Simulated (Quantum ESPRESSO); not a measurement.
# Projected density of states of magnetic GdCoC2, part 2 of 2

Aim: the densities of states of GdCoC2 in the lowest state of several starts.

Quantum ESPRESSO 7.5; PBE with U = 7.5 eV on Gd f (atomic projectors); plane waves with SSSP 1.3 efficiency PBE potentials, no spin-orbit coupling.

So far, absolute magnetization (μB): step 2 (the magnetic state) 7.36.

**3. Projected density of states**

Level of this step: PBE with U = 7.5 eV on Gd f (atomic projectors); plane waves with SSSP 1.3 efficiency PBE potentials, no spin-orbit coupling, projections on orthogonalised atomic orbitals (Quantum ESPRESSO).

projwfc.in

```
&PROJWFC
  prefix = 'pwscf'
  outdir = './tmp'
  filpdos = 'pdos'
  ngauss = 0
  degauss = 0.01
  DeltaE = 0.05
  Emin = 6.44
  Emax = 20.44
/
```

The run is started by

```console
OMP_NUM_THREADS=1 mpirun -n 4 projwfc.x -nk 4 -in projwfc.in > projwfc.out
```

Output:

```text
[banner, memory and clock lines left out]
Program PROJWFC v.7.5 starts

     [... lines left out ...]
     file Gd.paw.z_18.atompaw.wentzcovitch.v1.2.upf: wavefunction(s)  6S 0P 5D 0D 4F 0F renormalized
     file C.pbe-n-kjpaw_psl.1.0.0.UPF: wavefunction(s)  2S 2P renormalized

     IMPORTANT: XC functional enforced from input :
     Exchange-correlation= PBE
                           (   1   4   3   4   0   0   0)
     Any further DFT definition will be discarded
     Please, verify this is what you really want

     G-vector sticks info

     Check: negative core charge=   -0.000012

     Gaussian broadening (read from input): ngauss,degauss=   0    0.010000

     Calling projwave ....

  Problem Sizes
  natomwfc =           53
  nbnd     =           39
  nkstot   =          210
  npwx     =         1997
  nkb      =           66

     Atomic states used for projection
     (read from pseudopotential files):

     state #   1: atom   1 (Gd ), wfc  1 (l=0 m= 1)
     state #   2: atom   1 (Gd ), wfc  2 (l=0 m= 1)
     state #   3: atom   1 (Gd ), wfc  3 (l=1 m= 1)
     state #   4: atom   1 (Gd ), wfc  3 (l=1 m= 2)
     state #   5: atom   1 (Gd ), wfc  3 (l=1 m= 3)
     state #   6: atom   1 (Gd ), wfc  4 (l=1 m= 1)
     state #   7: atom   1 (Gd ), wfc  4 (l=1 m= 2)
     state #   8: atom   1 (Gd ), wfc  4 (l=1 m= 3)
     state #   9: atom   1 (Gd ), wfc  5 (l=2 m= 1)
     state #  10: atom   1 (Gd ), wfc  5 (l=2 m= 2)
     state #  11: atom   1 (Gd ), wfc  5 (l=2 m= 3)
     state #  12: atom   1 (Gd ), wfc  5 (l=2 m= 4)
     state #  13: atom   1 (Gd ), wfc  5 (l=2 m= 5)
     state #  14: atom   1 (Gd ), wfc  6 (l=2 m= 1)
     state #  15: atom   1 (Gd ), wfc  6 (l=2 m= 2)
     state #  16: atom   1 (Gd ), wfc  6 (l=2 m= 3)
     state #  17: atom   1 (Gd ), wfc  6 (l=2 m= 4)
     state #  18: atom   1 (Gd ), wfc  6 (l=2 m= 5)
     state #  19: atom   1 (Gd ), wfc  7 (l=3 m= 1)
     state #  20: atom   1 (Gd ), wfc  7 (l=3 m= 2)
     state #  21: atom   1 (Gd ), wfc  7 (l=3 m= 3)
     state #  22: atom   1 (Gd ), wfc  7 (l=3 m= 4)
     state #  23: atom   1 (Gd ), wfc  7 (l=3 m= 5)
     state #  24: atom   1 (Gd ), wfc  7 (l=3 m= 6)
     state #  25: atom   1 (Gd ), wfc  7 (l=3 m= 7)
     state #  26: atom   1 (Gd ), wfc  8 (l=3 m= 1)
     state #  27: atom   1 (Gd ), wfc  8 (l=3 m= 2)
     state #  28: atom   1 (Gd ), wfc  8 (l=3 m= 3)
     state #  29: atom   1 (Gd ), wfc  8 (l=3 m= 4)
     state #  30: atom   1 (Gd ), wfc  8 (l=3 m= 5)
     state #  31: atom   1 (Gd ), wfc  8 (l=3 m= 6)
     state #  32: atom   1 (Gd ), wfc  8 (l=3 m= 7)
     state #  33: atom   2 (Co ), wfc  1 (l=0 m= 1)
     state #  34: atom   2 (Co ), wfc  2 (l=1 m= 1)
     state #  35: atom   2 (Co ), wfc  2 (l=1 m= 2)
     state #  36: atom   2 (Co ), wfc  2 (l=1 m= 3)
     state #  37: atom   2 (Co ), wfc  3 (l=2 m= 1)
     state #  38: atom   2 (Co ), wfc  3 (l=2 m= 2)
     state #  39: atom   2 (Co ), wfc  3 (l=2 m= 3)
     state #  40: atom   2 (Co ), wfc  3 (l=2 m= 4)
     state #  41: atom   2 (Co ), wfc  3 (l=2 m= 5)
     state #  42: atom   2 (Co ), wfc  4 (l=0 m= 1)
     state #  43: atom   2 (Co ), wfc  5 (l=1 m= 1)
     state #  44: atom   2 (Co ), wfc  5 (l=1 m= 2)
     state #  45: atom   2 (Co ), wfc  5 (l=1 m= 3)
     state #  46: atom   3 (C  ), wfc  1 (l=0 m= 1)
     state #  47: atom   3 (C  ), wfc  2 (l=1 m= 1)
     state #  48: atom   3 (C  ), wfc  2 (l=1 m= 2)
     state #  49: atom   3 (C  ), wfc  2 (l=1 m= 3)
     state #  50: atom   4 (C  ), wfc  1 (l=0 m= 1)
     state #  51: atom   4 (C  ), wfc  2 (l=1 m= 1)
     state #  52: atom   4 (C  ), wfc  2 (l=1 m= 2)
     state #  53: atom   4 (C  ), wfc  2 (l=1 m= 3)

 [... projections of the bands left out ...]

Lowdin Charges:

     Atom #   1: total charge =  17.8313, s =  2.1493, p =  5.9766, d =  2.2556, f =  7.4497
                 spin up      =  12.4937, s =  1.0814,
                 spin up      =  12.4937, p =  2.9993, pz=  1.0100, px=  1.0033, py=  0.9861,
                 spin up      =  12.4937, d =  1.2417, dz2=  0.2430, dxz=  0.2719, dyz=  0.2388, dx2-y2=  0.1910, dxy=  0.2970,
                 spin up      =  12.4937, f =  7.1712, fz3=  1.0176, fxz2=  1.0333, fyz2=  1.0248, fzx2-zy2=  1.0232, fxyz=  1.0214, fx3-3xy2=  1.0297, f3yx2-y3=  1.0213,
                 spin down    =   5.3376, s =  1.0679,
                 spin down    =   5.3376, p =  2.9773, pz=  1.0025, px=  0.9971, py=  0.9777,
                 spin down    =   5.3376, d =  1.0139, dz2=  0.1933, dxz=  0.2271, dyz=  0.1909, dx2-y2=  0.1520, dxy=  0.2505,
                 spin down    =   5.3376, f =  0.2786, fz3=  0.0319, fxz2=  0.0484, fyz2=  0.0347, fzx2-zy2=  0.0341, fxyz=  0.0469, fx3-3xy2=  0.0413, f3yx2-y3=  0.0412,
                 polarization =   7.1560, s =  0.0135, p =  0.0221, d =  0.2279, f =  6.8926
     Atom #   2: total charge =  17.1787, s =  2.3596, p =  7.2290, d =  7.5902, f =  0.0000
                 spin up      =   8.5349, s =  1.1779,
                 spin up      =   8.5349, p =  3.6239, pz=  1.2112, px=  1.1702, py=  1.2425,
                 spin up      =   8.5349, d =  3.7332, dz2=  0.7678, dxz=  0.7908, dyz=  0.6237, dx2-y2=  0.7910, dxy=  0.7598,
                 spin up      =   8.5349, f =  0.0000, fz3=  0.0000, fxz2=  0.0000, fyz2=  0.0000, fzx2-zy2=  0.0000, fxyz=  0.0000, fx3-3xy2=  0.0000, f3yx2-y3=  0.0000,
                 spin down    =   8.6438, s =  1.1818,
                 spin down    =   8.6438, p =  3.6051, pz=  1.2119, px=  1.1497, py=  1.2435,
                 spin down    =   8.6438, d =  3.8570, dz2=  0.7962, dxz=  0.8158, dyz=  0.6398, dx2-y2=  0.8197, dxy=  0.7854,
                 spin down    =   8.6438, f =  0.0000, fz3=  0.0000, fxz2=  0.0000, fyz2=  0.0000, fzx2-zy2=  0.0000, fxyz=  0.0000, fx3-3xy2=  0.0000, f3yx2-y3=  0.0000,
                 polarization =  -0.1089, s = -0.0039, p =  0.0188, d = -0.1238, f =  0.0000
     Atom #   3: total charge =   3.9653, s =  0.9725, p =  2.9929, d =  0.0000, f =  0.0000
                 spin up      =   1.9751, s =  0.4835,
                 spin up      =   1.9751, p =  1.4916, pz=  0.4915, px=  0.4707, py=  0.5293,
                 spin up      =   1.9751, d =  0.0000, dz2=  0.0000, dxz=  0.0000, dyz=  0.0000, dx2-y2=  0.0000, dxy=  0.0000,
                 spin up      =   1.9751, f =  0.0000, fz3=  0.0000, fxz2=  0.0000, fyz2=  0.0000, fzx2-zy2=  0.0000, fxyz=  0.0000, fx3-3xy2=  0.0000, f3yx2-y3=  0.0000,
                 spin down    =   1.9902, s =  0.4890,
                 spin down    =   1.9902, p =  1.5013, pz=  0.4980, px=  0.4697, py=  0.5335,
                 spin down    =   1.9902, d =  0.0000, dz2=  0.0000, dxz=  0.0000, dyz=  0.0000, dx2-y2=  0.0000, dxy=  0.0000,
                 spin down    =   1.9902, f =  0.0000, fz3=  0.0000, fxz2=  0.0000, fyz2=  0.0000, fzx2-zy2=  0.0000, fxyz=  0.0000, fx3-3xy2=  0.0000, f3yx2-y3=  0.0000,
                 polarization =  -0.0151, s = -0.0055, p = -0.0097, d =  0.0000, f =  0.0000
     Atom #   4: total charge =   3.9653, s =  0.9725, p =  2.9929, d =  0.0000, f =  0.0000
                 spin up      =   1.9751, s =  0.4835,
                 spin up      =   1.9751, p =  1.4916, pz=  0.4915, px=  0.4707, py=  0.5293,
                 spin up      =   1.9751, d =  0.0000, dz2=  0.0000, dxz=  0.0000, dyz=  0.0000, dx2-y2=  0.0000, dxy=  0.0000,
                 spin up      =   1.9751, f =  0.0000, fz3=  0.0000, fxz2=  0.0000, fyz2=  0.0000, fzx2-zy2=  0.0000, fxyz=  0.0000, fx3-3xy2=  0.0000, f3yx2-y3=  0.0000,
                 spin down    =   1.9902, s =  0.4890,
                 spin down    =   1.9902, p =  1.5013, pz=  0.4980, px=  0.4697, py=  0.5335,
                 spin down    =   1.9902, d =  0.0000, dz2=  0.0000, dxz=  0.0000, dyz=  0.0000, dx2-y2=  0.0000, dxy=  0.0000,
                 spin down    =   1.9902, f =  0.0000, fz3=  0.0000, fxz2=  0.0000, fyz2=  0.0000, fzx2-zy2=  0.0000, fxyz=  0.0000, fx3-3xy2=  0.0000, f3yx2-y3=  0.0000,
                 polarization =  -0.0151, s = -0.0055, p = -0.0097, d =  0.0000, f =  0.0000
     Spilling Parameter:   0.0014
```

Run time: 4.7 s. Hardware: 4 MPI ranks of Arm Neoverse V2, shared host; peak memory 0.36 GiB; 20 s of CPU time.

The density of states has structure finer than the step of the table below, so its rows give means over 1 eV, whole bins alone (the curve runs from -9.00 to 5.05 eV). Peaks (eV: height): up -8.4: 23.3; down -2.1: 2.9, 4.4: 16.6; Gd1 f up -8.4: 22.7; Gd1 f down 4.4: 15.5; Co2 d up -2.1: 1.59, -1.5: 1.58, -1.0: 1.74, -0.5: 1.3.

Gaussian broadening of 0.136 eV on the SCF mesh. The density of states by energy, zero at the Fermi level; means over each step; 7 of 8 lines; values in states/eV/cell:

| energy (eV) | up | down | Gd1 f up | Gd1 f down | Co2 d up | Co2 d down | C3 p up |
| --- | --- | --- | --- | --- | --- | --- | --- |
| -8 | 5.99 | 0.785 | 5.43 | 0.00363 | 0.0338 | 0.0701 | 0.0729 |
| -7 | 0.356 | 0.204 | 0.0479 | 7.2e-4 | 0.0302 | 0.0162 | 0.0628 |
| -6 | 0.720 | 0.653 | 0.0108 | 0.00168 | 0.0814 | 0.0823 | 0.207 |
| -5 | 1.54 | 1.56 | 0.0116 | 0.00572 | 0.241 | 0.258 | 0.449 |
| -4 | 0.583 | 0.623 | 0.00500 | 0.00431 | 0.0748 | 0.0805 | 0.175 |
| -3 | 0.669 | 0.549 | 0.00108 | 0.00290 | 0.301 | 0.279 | 0.0777 |
| -2 | 1.96 | 2.16 | 0.00220 | 0.0116 | 1.17 | 1.36 | 0.151 |
| -1 | 1.76 | 1.80 | 9.5e-4 | 0.00945 | 1.34 | 1.37 | 0.0627 |
| 0 | 1.01 | 0.783 | 4.6e-4 | 0.00825 | 0.599 | 0.440 | 0.0731 |
| 1 | 0.604 | 0.627 | 2.2e-4 | 0.00884 | 0.206 | 0.197 | 0.0472 |
| 2 | 1.00 | 0.859 | 3.6e-4 | 0.0441 | 0.256 | 0.222 | 0.113 |
| 3 | 0.883 | 1.01 | 1.7e-4 | 0.117 | 0.171 | 0.188 | 0.0908 |
| 4 | 1.04 | 4.66 | 1.9e-4 | 3.98 | 0.108 | 0.0775 | 0.0959 |

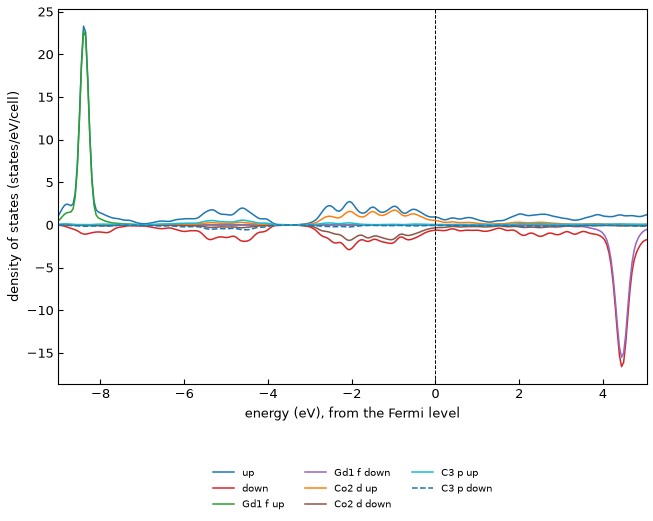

Density of states, plotted against energy. Down spins are drawn negative.

**4. What came out**

```json
{"state": "ferromagnetic", "largest moment in a sphere": "6.99 μB"}
```

The density of states (up) has its highest peak at -8.40 eV. These are Kohn–Sham states without spin–orbit coupling, on the mesh of the self-consistent run. The 4f shell is half filled, so the spin-only picture is fair. Energies are free energies at an electronic temperature of 1160 K, which lowers moments and differences where the moments are itinerant.

[Logs and program files are shortened in this print: banners, set-up blocks, solver, clock and traceback lines can be left out without a mark of their own.]

[Logs are printed without paths, hosts, clocks, repeated set-up lines and the standing remarks that a program may print on its own settings, such as how far it seeks lower states.]

[Hosts, paths, dates, database ids (printed as entryN), source tags and the programs' standing remarks are cut or masked in the printed files.]

[Where a cell is said to come from a database of computed structures, the database is the Materials Project.]
